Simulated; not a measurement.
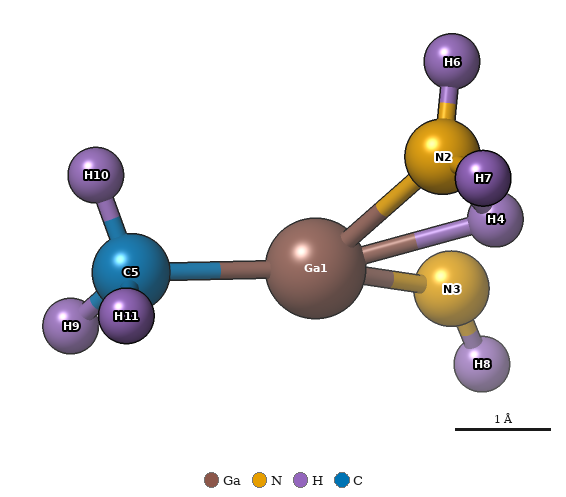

The input geometry (ball-and-stick view, seen at a tilt; atoms are numbered from 1 in the order of the input). Sticks mark near contacts.

**Geometry relaxation of CH₇GaN₂**

System: CH₇GaN₂.
Method: RKS PBE0-D4/def2-SVP.

The input holds or restrains some coordinates. Forces given for the steps count only the free coordinates. Figures and captions count atoms from 1; the log counts them from 0 in places.

## Input file
```yaml
crystal:
  periodic: [false, false, false]
  atoms:
    - {symbol: Ga, position_ang: [-0.440000, 0.094800, -0.225700]}
    - {symbol: N, position_ang: [1.514600, -0.550400, -0.441500]}
    - {symbol: N, position_ang: [-0.413200, -0.110700, -1.993600]}
    - {symbol: H, position_ang: [0.820100, -0.597500, -1.562100]}
    - {symbol: C, position_ang: [-1.058200, 0.661800, 1.636500]}
    - {symbol: H, position_ang: [2.308600, 0.074400, -0.538700]}
    - {symbol: H, position_ang: [1.879200, -1.459800, -0.179200]}
    - {symbol: H, position_ang: [-1.133300, -0.404400, -2.645300]}
    - {symbol: H, position_ang: [-2.066300, 1.081400, 1.617200]}
    - {symbol: H, position_ang: [-0.366400, 1.411200, 2.027400]}
    - {symbol: H, position_ang: [-1.045100, -0.200800, 2.305200]}
basis:
  gaussian: {orbitals: def2-SVP}
hamiltonian: {xc: pbe0, dispersion: d4}
relax: {f_tol: 0.04, max_steps: 150, escape_saddle: false, constraints: [{distance: [1, 3]}, {distance: [0, 1]}, {distance: [2, 3]}]}
```

Command:
```bash
dft run in.yaml --threads 4 --pin off --events-out ev --progress --plain --max-ram 9574MiB
```

## What the program printed
```
Functional definition: PBE0
  name "PBE0"
  cite "Adamo & Barone, J. Chem. Phys. 110, 6158 (1999) doi:10.1063/1.478522"
  cite "Perdew, Burke & Ernzerhof, Phys. Rev. Lett. 77, 3865 (1996) doi:10.1103/PhysRevLett.77.3865"
  parent pbe
  parameter a = 0.25
  parameter kappa = 0.804
  parameter beta = 0.06672455060314922
  exchange = (1 - a)*pbe_x(kappa = kappa, mu = beta*pi^2/3) + a*exact_x
  correlation = pbe_c(beta = beta)
1201 factors; integrals over basis functions are off by at most 3.4e-4 eV
mean field evaluation 1: about -56471.8815 eV, gradient 8.3e1 eV
mean field evaluation 2: about -56430.0959 eV, gradient 1.4e2 eV
mean field evaluation 4: about -56486.4873 eV, gradient 8.9e0 eV
mean field evaluation 8: about -56486.6909 eV, gradient 3.0e-1 eV
mean field evaluation 16: about -56486.6911 eV, gradient 5.8e-6 eV
mean field -56486.69114365 eV, -2075.8476114747 hartree, gradient 6.1e-6 eV, S^2 0.000000; 0 other end points of the search recorded, 0 dependent functions left out
the calculation of the forces begins
reference -56486.69117430 eV, -2075.8476126010 hartree; 29, 29 occupied and 80, 80 virtual orbitals, 1201 factors
relax step   1: F+E_penalty+E_count = -56486.85184144 eV  Δ(F+E_penalty+E_count) = +0.000e0 eV  max|allowed force component| = 1.230e0 eV/Å  Δτ_max = 0.0000 Å  (28 SCF iters, accepted)
  distance N 1 - H 3 held at 1.319202 Å   reaction = +8.1280e-1 eV/Å
  distance Ga 0 - N 1 held at 2.069617 Å   reaction = +1.2044e-2 eV/Å
  distance N 2 - H 3 held at 1.394344 Å   reaction = +1.1159e0 eV/Å
these checks for a lower state are left out or cut short: starts, cluster_reference, orbital_swaps, neighbouring_geometries, increment
1201 factors; integrals over basis functions are off by at most 3.7e-4 eV
mean field -56486.83595055 eV, -2075.8529330300 hartree, gradient 1.9e-5 eV, S^2 0.000000; 0 other end points of the search recorded, 0 dependent functions left out
the calculation of the forces begins
reference -56486.83598134 eV, -2075.8529341616 hartree; 29, 29 occupied and 80, 80 virtual orbitals, 1201 factors
relax step   2: F+E_penalty+E_count = -56486.99827787 eV  Δ(F+E_penalty+E_count) = -1.464e-1 eV  max|allowed force component| = 4.772e-1 eV/Å  Δτ_max = 0.1121 Å  (30 SCF iters, accepted)
  distance N 1 - H 3 held at 1.319202 Å   reaction = +3.8663e-1 eV/Å
  distance Ga 0 - N 1 held at 2.069617 Å   reaction = +1.7047e-1 eV/Å
  distance N 2 - H 3 held at 1.394344 Å   reaction = +6.0362e-1 eV/Å
these checks for a lower state are left out or cut short: starts, cluster_reference, orbital_swaps, neighbouring_geometries, increment
1201 factors; integrals over basis functions are off by at most 4.0e-4 eV
mean field -56486.86734666 eV, -2075.8540868160 hartree, gradient 9.8e-6 eV, S^2 0.000000; 0 other end points of the search recorded, 0 dependent functions left out
the calculation of the forces begins
reference -56486.86737748 eV, -2075.8540879484 hartree; 29, 29 occupied and 80, 80 virtual orbitals, 1201 factors
relax step   3: F+E_penalty+E_count = -56487.03031842 eV  Δ(F+E_penalty+E_count) = -3.204e-2 eV  max|allowed force component| = 5.159e-1 eV/Å  Δτ_max = 0.0867 Å  (31 SCF iters, accepted)
  distance N 1 - H 3 held at 1.319202 Å   reaction = +3.1857e-1 eV/Å
  distance Ga 0 - N 1 held at 2.069617 Å   reaction = +3.8812e-1 eV/Å
  distance N 2 - H 3 held at 1.394344 Å   reaction = +5.1790e-1 eV/Å
these checks for a lower state are left out or cut short: starts, cluster_reference, orbital_swaps, neighbouring_geometries, increment
1201 factors; integrals over basis functions are off by at most 4.0e-4 eV
mean field evaluation 32: about -56486.7819 eV, gradient 6.3e0 eV
mean field -56486.86242087 eV, -2075.8539057964 hartree, gradient 1.4e-5 eV, S^2 0.000000; 0 other end points of the search recorded, 0 dependent functions left out
the calculation of the forces begins
reference -56486.86245167 eV, -2075.8539069284 hartree; 29, 29 occupied and 80, 80 virtual orbitals, 1201 factors
relax step   4: F+E_penalty+E_count = -56487.02578314 eV  Δ(F+E_penalty+E_count) = +4.535e-3 eV  max|allowed force component| = 1.178e0 eV/Å  Δτ_max = 0.0721 Å  (31 SCF iters, rejected (line search))
  distance N 1 - H 3 held at 1.319202 Å   reaction = +5.1541e-1 eV/Å
  distance Ga 0 - N 1 held at 2.069617 Å   reaction = +3.0503e-1 eV/Å
  distance N 2 - H 3 held at 1.394344 Å   reaction = +7.5895e-1 eV/Å
these checks for a lower state are left out or cut short: starts, cluster_reference, orbital_swaps, neighbouring_geometries, increment
1201 factors; integrals over basis functions are off by at most 4.0e-4 eV
mean field -56486.88187854 eV, -2075.8546208527 hartree, gradient 8.6e-5 eV, S^2 0.000000; 0 other end points of the search recorded, 0 dependent functions left out
the calculation of the forces begins
reference -56486.88190935 eV, -2075.8546219847 hartree; 29, 29 occupied and 80, 80 virtual orbitals, 1201 factors
relax step   5: F+E_penalty+E_count = -56487.04486902 eV  Δ(F+E_penalty+E_count) = -1.455e-2 eV  max|allowed force component| = 1.206e-1 eV/Å  Δτ_max = 0.0354 Å  (27 SCF iters, accepted)
  distance N 1 - H 3 held at 1.319202 Å   reaction = +4.7987e-1 eV/Å
  distance Ga 0 - N 1 held at 2.069617 Å   reaction = +4.3419e-1 eV/Å
  distance N 2 - H 3 held at 1.394344 Å   reaction = +7.9896e-1 eV/Å
these checks for a lower state are left out or cut short: starts, cluster_reference, orbital_swaps, neighbouring_geometries, increment
1201 factors; integrals over basis functions are off by at most 4.0e-4 eV
mean field -56486.88575071 eV, -2075.8547631523 hartree, gradient 8.5e-5 eV, S^2 0.000000; 0 other end points of the search recorded, 0 dependent functions left out
the calculation of the forces begins
reference -56486.88578153 eV, -2075.8547642847 hartree; 29, 29 occupied and 80, 80 virtual orbitals, 1201 factors
relax step   6: F+E_penalty+E_count = -56487.04853146 eV  Δ(F+E_penalty+E_count) = -3.662e-3 eV  max|allowed force component| = 1.393e-2 eV/Å  Δτ_max = 0.0397 Å  (27 SCF iters, accepted)
  distance N 1 - H 3 held at 1.319202 Å   reaction = +5.1406e-1 eV/Å
  distance Ga 0 - N 1 held at 2.069617 Å   reaction = +4.3831e-1 eV/Å
  distance N 2 - H 3 held at 1.394344 Å   reaction = +9.0043e-1 eV/Å
1201 factors; integrals over basis functions are off by at most 4.0e-4 eV
mean field evaluation 64: about -56486.8858 eV, gradient 1.3e-4 eV
```

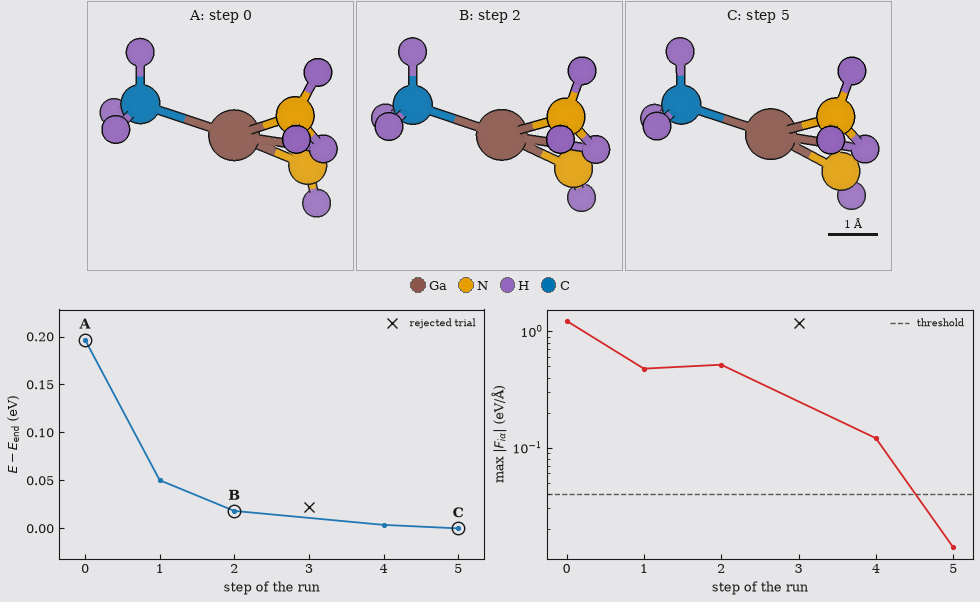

Frames of the restrained relaxation (ball-and-stick view, seen at a tilt) above the curves, on which the letters mark them (the first geometry is step 0 here and step 1 in the log).

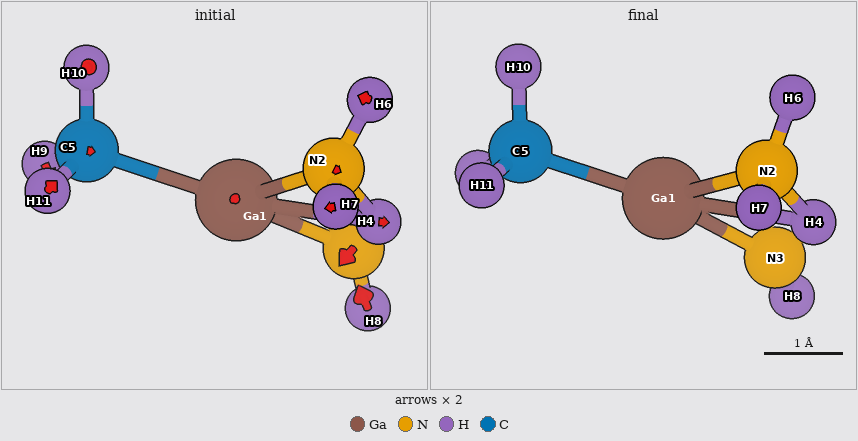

Before (left) and after (right) the restrained relaxation, at one scale (ball-and-stick view, seen at a tilt). The red arrows give the displacements, magnified 2 times. H8 moves most after the best rigid fit: 0.22 Å. Largest moves by element: H 0.22 Å, N 0.18 Å, Ga 0.06 Å, C 0.06 Å. Distances before and after: Ga1–C5 2.042 → 1.947 Å, Ga1–H4 1.963 → 2.048 Å, Ga1–N3 1.780 → 1.761 Å, C5–H10 1.092 → 1.100 Å. Among the angles that change: H4–N2–H6 110.6° → 116.9°, Ga1–N2–H7 126.3° → 120.2°, H4–N2–H7 112.1° → 116.8°. The energy falls by 0.197 eV in 5 geometry steps. The largest force component goes from 1.2 to 0.014 eV/Å. The line search rejected the trial step at point 3 (counted from 0) and went back. (Atoms are counted from 1 in the order of the input.)

```
mean field -56486.88575071 eV, -2075.8547631524 hartree, gradient 8.5e-5 eV, S^2 0.000000; 1 other end points of the search recorded, 0 dependent functions left out
the calculation of the forces begins
reference -56486.88578153 eV, -2075.8547642847 hartree; 29, 29 occupied and 80, 80 virtual orbitals, 1201 factors
Total energy: -56487.04856227 eV, -2075.8607463667 hartree
Atom 0 at    -0.408275     0.086665    -0.173705 Å, force     0.397962    -0.133104    -0.079913 eV/Å
Atom 1 at     1.527218    -0.572246    -0.494670 Å, force    -0.683214     0.127455    -0.372181 eV/Å
Atom 2 at    -0.467087    -0.256046    -1.899967 Å, force     0.852113    -0.227184     0.179627 eV/Å
Atom 3 at     0.855752    -0.604290    -1.629747 Å, force    -0.592709     0.235253     0.263213 eV/Å
Atom 4 at    -1.031834     0.650347     1.582152 Å, force    -0.004261    -0.005156    -0.012894 eV/Å
Atom 5 at     2.308917     0.078370    -0.439869 Å, force     0.012032     0.000325    -0.002682 eV/Å
Atom 6 at     1.833104    -1.467594    -0.117493 Å, force     0.010992    -0.005219    -0.002558 eV/Å
Atom 7 at    -1.182812    -0.191709    -2.615155 Å, force     0.005802     0.003424     0.013934 eV/Å
Atom 8 at    -2.083255     0.968915     1.549235 Å, force     0.008753    -0.002644    -0.001812 eV/Å
Atom 9 at    -0.417411     1.488176     1.943179 Å, force    -0.003214     0.005510     0.007421 eV/Å
Atom 10 at    -0.934318    -0.180589     2.296238 Å, force    -0.004256     0.001340     0.007844 eV/Å
Dipole moment:     0.178986     0.039220     0.458434 e Å
```

## Trajectory as extended XYZ (Å, eV, eV/Å), 6 frames, from step=1 to step=6
```
11
Properties=species:S:1:pos:R:3:forces:R:3 step=1 energy=-56486.85184
Ga   -0.4400    0.0948   -0.2257   -0.1081   0.2883   1.0429
N     1.5146   -0.5504   -0.4415   -0.7437   0.1249  -0.8954
N    -0.4132   -0.1107   -1.9936    0.9050  -0.6273   0.8849
H     0.8201   -0.5975   -1.5621   -0.2078   0.2686  -0.2549
C    -1.0582    0.6618    1.6365    0.2984  -0.2996  -1.2296
H     2.3086    0.0744   -0.5387    0.0748   0.2161   0.1601
H     1.8792   -1.4598   -0.1792   -0.1177  -0.1589   0.2405
H    -1.1333   -0.4044   -2.6453   -0.1169   0.2027  -0.0270
H    -2.0663    1.0814    1.6172   -0.2122   0.0767  -0.0703
H    -0.3664    1.4112    2.0274    0.1976   0.1798   0.0382
H    -1.0451   -0.2008    2.3052    0.0307  -0.2713   0.1104
11
Properties=species:S:1:pos:R:3:forces:R:3 step=2 energy=-56486.99828
Ga   -0.4411    0.0910   -0.1902    0.4314  -0.0221   0.0681
N     1.5025   -0.5595   -0.4770   -0.1253   0.0019  -0.3977
N    -0.4155   -0.1529   -1.9451    0.1400  -0.6325  -0.0590
H     0.8580   -0.6226   -1.6264   -0.6158   0.4684   0.3665
C    -1.0418    0.6538    1.6025    0.1213  -0.1603  -0.4772
H     2.2933    0.0922   -0.4676   -0.1900  -0.1218   0.0696
H     1.8412   -1.4527   -0.1088   -0.1315   0.1791  -0.0199
H    -1.1819   -0.3087   -2.6128    0.4146   0.2402   0.3113
H    -2.0735    1.0290    1.5836   -0.0002   0.0064   0.0284
H    -0.3661    1.4415    1.9645   -0.0220   0.0181   0.0477
H    -0.9751   -0.2112    2.2773   -0.0224   0.0225   0.0621
11
Properties=species:S:1:pos:R:3:forces:R:3 step=3 energy=-56487.03032
Ga   -0.4256    0.0826   -0.1819    0.4828  -0.1161  -0.2470
N     1.5146   -0.5716   -0.4835   -0.3926   0.1023  -0.2979
N    -0.4396   -0.1918   -1.9273    0.2219  -0.3916  -0.0249
H     0.8543   -0.6143   -1.6248   -0.5081   0.3213   0.2620
C    -1.0276    0.6449    1.5751   -0.0178  -0.0034   0.0755
H     2.2991    0.0838   -0.4259   -0.1703  -0.1139  -0.0337
H     1.8301   -1.4597   -0.0867   -0.0882   0.1106  -0.0970
H    -1.2119   -0.2277   -2.6055    0.5159   0.0651   0.3355
H    -2.0780    0.9719    1.5558    0.0578  -0.0079   0.0314
H    -0.3936    1.4765    1.9237   -0.0726  -0.0520   0.0089
H    -0.9217   -0.1947    2.2812   -0.0289   0.0856  -0.0128
11
Properties=species:S:1:pos:R:3:forces:R:3 step=4 energy=-56487.02578 accepted=F
Ga   -0.4048    0.0772   -0.1841    0.3241   0.1325   1.1317
N     1.5329   -0.5792   -0.4966   -0.7454   0.1757  -0.3677
N    -0.4677   -0.2371   -1.8787    0.7438  -0.4777  -0.9828
H     0.8533   -0.6058   -1.6269   -0.5417   0.2698   0.2693
C    -1.0351    0.6496    1.5743    0.0997  -0.0579  -0.1055
H     2.3004    0.0880   -0.4287    0.0429  -0.0996  -0.0052
H     1.8344   -1.4771   -0.1228    0.0769   0.0298   0.0129
H    -1.1832   -0.1911   -2.5952    0.0305   0.0124   0.0122
H    -2.0870    0.9668    1.5469    0.0169  -0.0079  -0.0141
H    -0.4154    1.4892    1.9238   -0.0297  -0.0050   0.0279
H    -0.9279   -0.1805    2.2883   -0.0181   0.0278   0.0213
11
Properties=species:S:1:pos:R:3:forces:R:3 step=5 energy=-56487.04487
Ga   -0.4179    0.0859   -0.1808    0.4295  -0.1214  -0.0593
N     1.5201   -0.5720   -0.4888   -0.6271   0.1504  -0.3731
N    -0.4538   -0.2212   -1.9137    0.6811  -0.3193   0.1035
H     0.8561   -0.6045   -1.6282   -0.5596   0.2547   0.2694
C    -1.0288    0.6467    1.5778    0.0011  -0.0033   0.0136
H     2.3005    0.0811   -0.4299   -0.0086  -0.0221  -0.0050
H     1.8261   -1.4638   -0.1017   -0.0086   0.0070  -0.0310
H    -1.1935   -0.2162   -2.6111    0.1206   0.0378   0.0602
H    -2.0787    0.9703    1.5561    0.0055   0.0017   0.0058
H    -0.4040    1.4806    1.9318   -0.0227  -0.0034   0.0128
H    -0.9259   -0.1869    2.2887   -0.0113   0.0180   0.0032
11
Properties=species:S:1:pos:R:3:forces:R:3 step=6 energy=-56487.04853
Ga   -0.4083    0.0867   -0.1737    0.3980  -0.1331  -0.0799
N     1.5272   -0.5722   -0.4947   -0.6832   0.1275  -0.3722
N    -0.4671   -0.2560   -1.9000    0.8521  -0.2272   0.1796
H     0.8558   -0.6043   -1.6297   -0.5927   0.2353   0.2632
C    -1.0318    0.6503    1.5822   -0.0043  -0.0052  -0.0129
H     2.3089    0.0784   -0.4399    0.0120   0.0003  -0.0027
H     1.8331   -1.4676   -0.1175    0.0110  -0.0052  -0.0026
H    -1.1828   -0.1917   -2.6152    0.0058   0.0034   0.0139
H    -2.0833    0.9689    1.5492    0.0088  -0.0026  -0.0018
H    -0.4174    1.4882    1.9432   -0.0032   0.0055   0.0074
H    -0.9343   -0.1806    2.2962   -0.0043   0.0013   0.0078
```

## Summary

- outcome: converged under the restraints of the input
- total energy: −56487.0486 eV
- mean-field energy: −56486.8858 eV
- dispersion energy: −0.1628 eV
- SCF solution under orbital rotations: stable
- largest force (length of the vector) at the end, held atoms and coordinates included: 0.900 eV/Å
- dipole moment: 2.37 D
- hardware: 4 threads of Arm Neoverse V2, 23 GiB of memory available, shared host
- wall time: 10 s (CPU time 35 s)
- peak memory: 0.25 GiB
